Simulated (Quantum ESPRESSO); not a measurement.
# Angle-resolved view of monolayer GaS, part 8 of 8

How far below the vacuum do the levels of monolayer GaS lie, and where along the normal do they sit?

Quantum ESPRESSO 7.5; DFT, PBEsol, plane waves, ultrasoft GBRV pseudopotentials, scalar-relativistic (the session's first sound run).

So far. Step 2 (The crystal that the slab is cut from: self-consistent …): At this level the gap is 1.47 eV on the k-mesh of the self-consistent run, which can miss the band edges.

### 11. With spin–orbit coupling

Level of this step: DFT, PBEsol, plane waves, norm-conserving PseudoDojo pseudopotentials, with spin-orbit coupling (Quantum ESPRESSO).

The bands are solved at chosen points on the fixed potential.

The input, bands.in:

```
&control
  calculation = 'bands'
  prefix = 'pes'
  outdir = './tmp'
  pseudo_dir = './pp'
  verbosity = 'high'
/
&system
  ibrav = 0
  nat = 4
  ntyp = 2
  ecutwfc = 80.0
  ecutrho = 320.0
  occupations = 'smearing'
  nbnd = 54
  smearing = 'fd'
  degauss = 0.00147
  noncolin = .true.
  lspinorb = .true.
/
&electrons
  conv_thr = 2.4e-08
  mixing_beta = 0.3
  electron_maxstep = 120
  mixing_mode = 'local-TF'
  diago_full_acc = .true.
/
ATOMIC_SPECIES
S 32.0600 S.upf
Ga 69.7230 Ga.upf
CELL_PARAMETERS angstrom
 3.584999900 0.000000000 0.000000000
 -1.792499950 3.104699540 0.000000000
 0.000000000 0.000000000 19.650001070
ATOMIC_POSITIONS crystal
S 0.666666670 0.333333330 0.616359100
Ga 0.333333330 0.666666670 0.561676100
Ga 0.333333330 0.666666670 0.438323900
S 0.666666670 0.333333330 0.383640900
K_POINTS crystal
61
 0.33333333 0.33333333 0.00000000 1
 0.31666667 0.31666667 0.00000000 1
 0.30000000 0.30000000 0.00000000 1
 0.28333333 0.28333333 0.00000000 1
 0.26666667 0.26666667 0.00000000 1
 0.25000000 0.25000000 0.00000000 1
 ! [... 53 more points ...]
 0.34166667 0.31666667 0.00000000 1
 0.33333333 0.33333333 0.00000000 1
```

Started as:

```
OMP_NUM_THREADS=1 mpirun -n 4 pw.x -nk 4 -in bands.in > bands.out
```

The log of the run:

```text
[banner, memory and clock lines left out]
Program PWSCF v.7.5 starts

          URL

     Atomic positions and unit cell read from directory:
     ./tmp/pes.save/

     Message from routine setup:
     using ibrav=0 with symmetry is DISCOURAGED, use correct ibrav instead

     G-vector sticks info

     bravais-lattice index     =            0
     lattice parameter (alat)  =       6.7747  a.u.
     unit-cell volume          =    1475.9373 (a.u.)^3
     number of atoms/cell      =            4
     number of atomic types    =            2
     number of electrons       =        38.00
     number of Kohn-Sham states=           54
     kinetic-energy cutoff     =      80.0000  Ry
     charge density cutoff     =     320.0000  Ry
     Exchange-correlation= PBESOL
                           (   1   4  10   8   0   0   0)
     Non magnetic calculation with spin-orbit

     celldm(1)=   6.774668  celldm(2)=   0.000000  celldm(3)=   0.000000
     celldm(4)=   0.000000  celldm(5)=   0.000000  celldm(6)=   0.000000

     crystal axes: (cart. coord. in units of alat)
               a(1) = (   1.000000   0.000000   0.000000 )
               a(2) = (  -0.500000   0.866025   0.000000 )
               a(3) = (   0.000000   0.000000   5.481172 )

     reciprocal axes: (cart. coord. in units 2 pi/alat)
               b(1) = (  1.000000  0.577351 -0.000000 )
               b(2) = (  0.000000  1.154701  0.000000 )
               b(3) = (  0.000000 -0.000000  0.182443 )

     PseudoPot. # 1 for S  read from file:
     ./pp/S.upf
     Pseudo is Norm-conserving + core correction, Zval =  6.0
     Generated using ONCVPSP code by D. R. Hamann
     Using radial grid of 1146 points, 10 beta functions with:
                l(1) =   0
                l(2) =   0
                l(3) =   1
                l(4) =   1
                l(5) =   1
                l(6) =   1
                l(7) =   2
                l(8) =   2
                l(9) =   2
               l(10) =   2

     PseudoPot. # 2 for Ga read from file:
     ./pp/Ga.upf
     Pseudo is Norm-conserving + core correction, Zval = 13.0
     Generated using ONCVPSP code by D. R. Hamann
     Using radial grid of 1902 points, 10 beta functions with:
                l(1) =   0
                l(2) =   0
                l(3) =   1
                l(4) =   1
                l(5) =   1
                l(6) =   1
                l(7) =   2
                l(8) =   2
                l(9) =   2
               l(10) =   2

     atomic species   valence    mass     pseudopotential
     S                 6.00    32.06000     S ( 1.00)
     Ga               13.00    69.72300     Ga( 1.00)

     12 Sym. Ops. (no inversion) found

                                    s                        frac. trans.

      isym =  1     identity

 cryst.   s( 1) = (     1          0          0      )
                  (     0          1          0      )
                  (     0          0          1      )

 cart.    s( 1) = (  1.0000000  0.0000000  0.0000000 )
                  (  0.0000000  1.0000000  0.0000000 )
                  (  0.0000000  0.0000000  1.0000000 )

      isym =  2     180 deg rotation - cart. axis [0,1,0]

 cryst.   s( 2) = (    -1          0          0      )
                  (     1          1          0      )
                  (     0          0         -1      )

 cart.    s( 2) = ( -1.0000000  0.0000000  0.0000000 )
                  (  0.0000000  1.0000000  0.0000000 )
                  (  0.0000000  0.0000000 -1.0000000 )

      isym =  3     120 deg rotation - cryst. axis [0,0,1]

 cryst.   s( 3) = (     0          1          0      )
                  (    -1         -1          0      )
                  (     0          0          1      )

 cart.    s( 3) = ( -0.5000000 -0.8660258  0.0000000 )
                  (  0.8660250 -0.5000000  0.0000000 )
                  (  0.0000000  0.0000000  1.0000000 )

      isym =  4     120 deg rotation - cryst. axis [0,0,-1]

 cryst.   s( 4) = (    -1         -1          0      )
                  (     1          0          0      )
                  (     0          0          1      )

 cart.    s( 4) = ( -0.5000000  0.8660258  0.0000000 )
                  ( -0.8660250 -0.5000000  0.0000000 )
                  (  0.0000000  0.0000000  1.0000000 )

      isym =  5     180 deg rotation - cryst. axis [1,-1,0]

 cryst.   s( 5) = (     0         -1          0      )
[...]
cart.    s( 5) = (  0.5000000 -0.8660258  0.0000000 )
[...]
isym =  6     180 deg rotation - cryst. axis [2,1,0]

 cryst.   s( 6) = (     1          1          0      )
[...]
cart.    s( 6) = (  0.5000000  0.8660258  0.0000000 )
[...]
isym =  7     inv. 180 deg rotation - cart. axis [0,0,1]

 cryst.   s( 7) = (     1          0          0      )
[...]
cart.    s( 7) = (  1.0000000  0.0000000  0.0000000 )
[...]
isym =  8     inv. 180 deg rotation - cart. axis [1,0,0]

 cryst.   s( 8) = (    -1          0          0      )
[...]
cart.    s( 8) = ( -1.0000000  0.0000000  0.0000000 )
[...]
isym =  9     inv.  60 deg rotation - cryst. axis [0,0,1]

 cryst.   s( 9) = (    -1         -1          0      )
[...]
cart.    s( 9) = ( -0.5000000  0.8660258  0.0000000 )
[...]
isym = 10     inv.  60 deg rotation - cryst. axis [0,0,-1]

 cryst.   s(10) = (     0          1          0      )
[...]
cart.    s(10) = ( -0.5000000 -0.8660258  0.0000000 )
[...]
isym = 11     inv. 180 deg rotation - cryst. axis [0,1,0]

 cryst.   s(11) = (     1          1          0      )
                  (     0         -1          0      )
                  (     0          0          1      )

 cart.    s(11) = (  0.5000000  0.8660258  0.0000000 )
                  (  0.8660250 -0.5000000  0.0000000 )
                  (  0.0000000  0.0000000  1.0000000 )

      isym = 12     inv. 180 deg rotation - cryst. axis [1,1,0]

 cryst.   s(12) = (     0         -1          0      )
                  (    -1          0          0      )
                  (     0          0          1      )

 cart.    s(12) = (  0.5000000 -0.8660258  0.0000000 )
                  ( -0.8660250 -0.5000000  0.0000000 )
                  (  0.0000000  0.0000000  1.0000000 )

   Cartesian axes

     site n.     atom                  positions (alat units)
         1        S      tau(   1) = (   0.5000000   0.2886750   3.3783702  )
         2        Ga     tau(   2) = (  -0.0000000   0.5773500   3.0786433  )
[...]
cryst. coord.
[...]
k(   54) = (   0.3916667   0.2166667   0.0000000), wk =   0.0163934
        k(   55) = (   0.3833333   0.2333333   0.0000000), wk =   0.0163934
        k(   56) = (   0.3750000   0.2500000   0.0000000), wk =   0.0163934
        k(   57) = (   0.3666667   0.2666667   0.0000000), wk =   0.0163934
        k(   58) = (   0.3583333   0.2833333   0.0000000), wk =   0.0163934
        k(   59) = (   0.3500000   0.3000000   0.0000000), wk =   0.0163934
        k(   60) = (   0.3416667   0.3166667   0.0000000), wk =   0.0163934
        k(   61) = (   0.3333333   0.3333333   0.0000000), wk =   0.0163934

     Dense  grid:   142741 G-vectors     FFT dimensions: (  40,  40, 216)

     Dynamical RAM for                 wfc:      29.39 MB

     Dynamical RAM for     wfc (w. buffer):      29.39 MB

     Dynamical RAM for           str. fact:       4.36 MB

     Dynamical RAM for           local pot:       0.00 MB

     Dynamical RAM for          nlocal pot:      37.01 MB

     Dynamical RAM for                qrad:       7.52 MB

     Dynamical RAM for          rho,v,vnew:      57.78 MB

     Dynamical RAM for           G-vectors:       9.26 MB

     Dynamical RAM for          h,s,v(r/c):       0.53 MB

     Dynamical RAM for          <psi|beta>:       0.22 MB

     Dynamical RAM for                 psi:      58.78 MB

     Dynamical RAM for                hpsi:      58.78 MB

     Dynamical RAM for      wfcinit/wfcrot:      44.15 MB

     The potential is recalculated from file :
     ./tmp/pes.save/charge-density

     Starting wfcs are   52 randomized atomic wfcs +    2 random wfcs

     Band Structure Calculation
     Davidson diagonalization with overlap

     Computing kpt #:     1  of    16 on this pool

     Computing kpt #:     2  of    16 on this pool

     Computing kpt #:     3  of    16 on this pool

     Computing kpt #:     4  of    16 on this pool

     Computing kpt #:     5  of    16 on this pool

     Computing kpt #:     6  of    16 on this pool

     Computing kpt #:     7  of    16 on this pool

     Computing kpt #:     8  of    16 on this pool
     c_bands:  2 eigenvalues not converged

     Computing kpt #:     9  of    16 on this pool
     c_bands:  2 eigenvalues not converged

     Computing kpt #:    10  of    16 on this pool

     Computing kpt #:    11  of    16 on this pool

     Computing kpt #:    12  of    16 on this pool

     Computing kpt #:    13  of    16 on this pool

     Computing kpt #:    14  of    16 on this pool

     Computing kpt #:    15  of    16 on this pool

     Computing kpt #:    16  of    16 on this pool

     ethr =  6.32E-11,  avg # of iterations = 66.5

     End of band structure calculation

          k = 0.3333 0.5774 0.0000 ( 17790 PWs)   bands (ev):

   -15.9558 -15.9260 -15.9025 -15.8758 -15.7831 -15.7445 -15.7191 -15.7167
   -15.5469 -15.4200 -15.4107 -15.3871 -15.3106 -15.2629 -15.2421 -15.2337
   -15.2270 -15.2106 -15.1075 -15.1025 -12.8023 -12.7886 -12.6867 -12.6806
    -8.0967  -8.0818  -7.2040  -7.1808  -5.6724  -5.6613  -5.2451  -5.2439
    -3.6540  -3.6329  -2.9721  -2.9576  -2.8081  -2.7886   1.2611   1.2801
     2.5774   2.6041   3.5860   3.6276   4.3763   4.4228   5.8957   5.9314
     6.7467   6.7685   7.3212   7.3255   7.3421   7.3505

          k = 0.3167 0.5485 0.0000 ( 17776 PWs)   bands (ev):

   -15.9555 -15.9255 -15.9025 -15.8756 -15.7831 -15.7444 -15.7199 -15.7170
   -15.5459 -15.4195 -15.4107 -15.3867 -15.3110 -15.2635 -15.2417 -15.2338
   -15.2271 -15.2104 -15.1076 -15.1027 -12.8135 -12.7999 -12.6965 -12.6903
    -8.0947  -8.0802  -7.2025  -7.1800  -5.6405  -5.6292  -5.2122  -5.2106
    -3.6900  -3.6706  -2.9792  -2.9648  -2.7773  -2.7594   1.2836   1.3027
     2.5674   2.5940   3.5776   3.6193   4.3964   4.4427   5.8197   5.8534
     6.6771   6.6953   7.2980   7.3009   7.3710   7.3770

          k = 0.3000 0.5196 0.0000 ( 17814 PWs)   bands (ev):

   -15.9545 -15.9241 -15.9022 -15.8748 -15.7831 -15.7442 -15.7220 -15.7177
   -15.5433 -15.4187 -15.4104 -15.3858 -15.3119 -15.2653 -15.2406 -15.2341
   -15.2273 -15.2099 -15.1081 -15.1031 -12.8497 -12.8360 -12.7279 -12.7217
    -8.0809  -8.0675  -7.1884  -7.1674  -5.5502  -5.5383  -5.1212  -5.1184
[...]
6.5590   6.5733   7.1447   7.2006   7.2594   7.2597

          k = 0.2833 0.4907 0.0000 ( 17830 PWs)   bands (ev):

[...]
6.4605   6.4702   6.8063   6.8610   7.2032   7.2107

          k = 0.2667 0.4619 0.0000 ( 17820 PWs)   bands (ev):

[...]
6.3493   6.3755   6.5456   6.5630   7.0319   7.0530

          k = 0.2500 0.4330 0.0000 ( 17828 PWs)   bands (ev):

[...]
6.0645   6.1249   6.5121   6.5336   6.7981   6.8187

          k = 0.2333 0.4041 0.0000 ( 17832 PWs)   bands (ev):

[...]
5.7529   5.8151   6.5483   6.5744   6.6185   6.6398

          k = 0.2167 0.3753 0.0000 ( 17846 PWs)   bands (ev):

[...]
5.4609   5.5219   6.3298   6.3466   6.7240   6.7314

          k = 0.2000 0.3464 0.0000 ( 17848 PWs)   bands (ev):

[...]
5.2064   5.2631   6.1225   6.1337   6.5242   6.5377

          k = 0.1833 0.3175 0.0000 ( 17840 PWs)   bands (ev):

[...]
5.0369   5.0754   5.9235   5.9298   6.2391   6.2565

          k = 0.1667 0.2887 0.0000 ( 17851 PWs)   bands (ev):

[...]
5.0301   5.0375   5.7229   5.7264   5.9775   5.9967

          k = 0.1500 0.2598 0.0000 ( 17843 PWs)   bands (ev):

[...]
5.1142   5.1192   5.5210   5.5234   5.7436   5.7657

          k = 0.1333 0.2309 0.0000 ( 17829 PWs)   bands (ev):

[...]
5.2142   5.2259   5.3226   5.3251   5.5479   5.5746

          k = 0.1167 0.2021 0.0000 ( 17829 PWs)   bands (ev):

[...]
5.1302   5.1339   5.2448   5.2515   5.4597   5.4811

          k = 0.1000 0.1732 0.0000 ( 17851 PWs)   bands (ev):

[...]
4.9540   4.9591   5.1390   5.1484   5.5077   5.5119

          k = 0.0833 0.1443 0.0000 ( 17883 PWs)   bands (ev):

[...]
4.8068   4.8125   5.0258   5.0427   5.5243   5.5297

[...]
k = 0.3917 0.4763 0.0000 ( 17800 PWs)   bands (ev):

[...]
5.8946   5.8961   7.0844   7.0846   7.9142   7.9283

          k = 0.3833 0.4907 0.0000 ( 17822 PWs)   bands (ev):

[...]
5.9800   5.9862   7.1398   7.1406   7.8347   7.8508

          k = 0.3750 0.5052 0.0000 ( 17804 PWs)   bands (ev):

[...]
6.1199   6.1271   7.1913   7.1929   7.7111   7.7142

          k = 0.3667 0.5196 0.0000 ( 17798 PWs)   bands (ev):

[...]
6.2938   6.2978   7.2366   7.2391   7.5868   7.5874

          k = 0.3583 0.5340 0.0000 ( 17770 PWs)   bands (ev):

[...]
6.4729   6.4756   7.2731   7.2764   7.4799   7.4836

          k = 0.3500 0.5485 0.0000 ( 17776 PWs)   bands (ev):

[...]
6.6225   6.6343   7.2989   7.3029   7.4018   7.4080

          k = 0.3417 0.5629 0.0000 ( 17796 PWs)   bands (ev):

[...]
-3.6620  -3.6413  -2.9738  -2.9593  -2.8016  -2.7825   1.2667   1.2857
     2.5741   2.6008   3.5843   3.6260   4.3814   4.4278   5.8707   5.9056
     6.7175   6.7369   7.3146   7.3184   7.3571   7.3647

          k = 0.3333 0.5774 0.0000 ( 17790 PWs)   bands (ev):

   -15.9558 -15.9260 -15.9025 -15.8758 -15.7831 -15.7445 -15.7191 -15.7167
   -15.5469 -15.4200 -15.4107 -15.3871 -15.3106 -15.2629 -15.2421 -15.2337
   -15.2270 -15.2106 -15.1075 -15.1025 -12.8023 -12.7886 -12.6867 -12.6806
    -8.0967  -8.0818  -7.2040  -7.1808  -5.6724  -5.6613  -5.2451  -5.2439
    -3.6540  -3.6329  -2.9721  -2.9576  -2.8081  -2.7886   1.2611   1.2801
     2.5774   2.6041   3.5860   3.6276   4.3763   4.4228   5.8957   5.9314
     6.7467   6.7685   7.3212   7.3255   7.3421   7.3505

     XML data file, pseudopotentials, collected wavefunctions

                                        0.00s GPU  (    1116 calls)
```

It took 6.2 min on 4 MPI ranks of Intel Xeon 6975P-C (Granite Rapids), shared host.

This step gave:

* gap on the path: 2.405 eV
* least direct gap on the path: 2.654 eV
* valence top on path: 0.0013 eV

Electronic bands along the path, in eV, zero at the valence-band maximum; v1 is the highest filled band, c1 the lowest empty one:

```csv
point,v4,v3,v2,v1,c1,c2,c3,c4
K,-1.60,-1.59,-1.44,-1.42,2.63,2.65,3.95,3.98
Γ,-0.76,-0.76,-0.11,-0.11,2.54,2.54,3.53,3.53
M,-1.86,-1.86,-1.27,-1.27,2.41,2.41,2.75,2.75
K,-1.60,-1.59,-1.44,-1.42,2.63,2.65,3.95,3.98
```

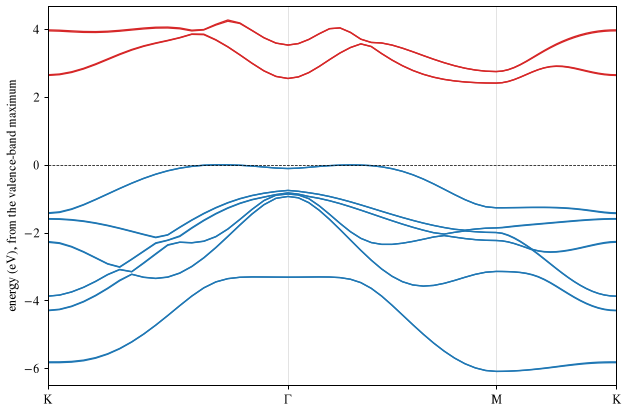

Electronic bands along the path; lines of filled and empty bands in two colours.

On this path the gap is indirect, 2.41 eV, with the valence top between K and Γ and the conduction bottom at M. The least direct gap is 2.65 eV.

### 12. Summary of results

| Quantity | Value |
| --- | --- |
| ionisation potential | 6.22 eV |
| electron affinity (Kohn–Sham) | 3.82 eV |

What this shows: The valence top of monolayer GaS lies 6.22 eV below the vacuum and the lowest empty level 3.82 eV without spin–orbit coupling (6.23 and 3.82 eV with it). The gap on the path is indirect, from a point between K and Γ to M; with spin–orbit coupling it is indirect, from a point between K and Γ to M, 2.41 eV. The scalar-relativistic gap is 0.94 eV wider than in the crystal as given, the usual direction, since the bands that disperse along the stacking narrow in few sheets; relaxation of the sheet may add to it. The in-plane lattice is the parent's, not this functional's own, and band edges are sensitive to such strain. The affinity uses the Kohn–Sham gap, which is too small, so the true affinity is lower and the true ionisation potential usually higher.

[Logs are printed without paths, hosts, clocks, repeated set-up lines and the standing remarks that a program may print on its own settings, such as how far it seeks lower states.]

[Hosts, paths, dates, database ids (printed as entryN), source tags and the programs' standing remarks are cut or masked in the printed files.]

[Maps of the electrostatic potential energy from the unnamed code leave out the sawtooth potential of an applied field or a dipole correction, so their vacuum need not be flat; work functions include it.]
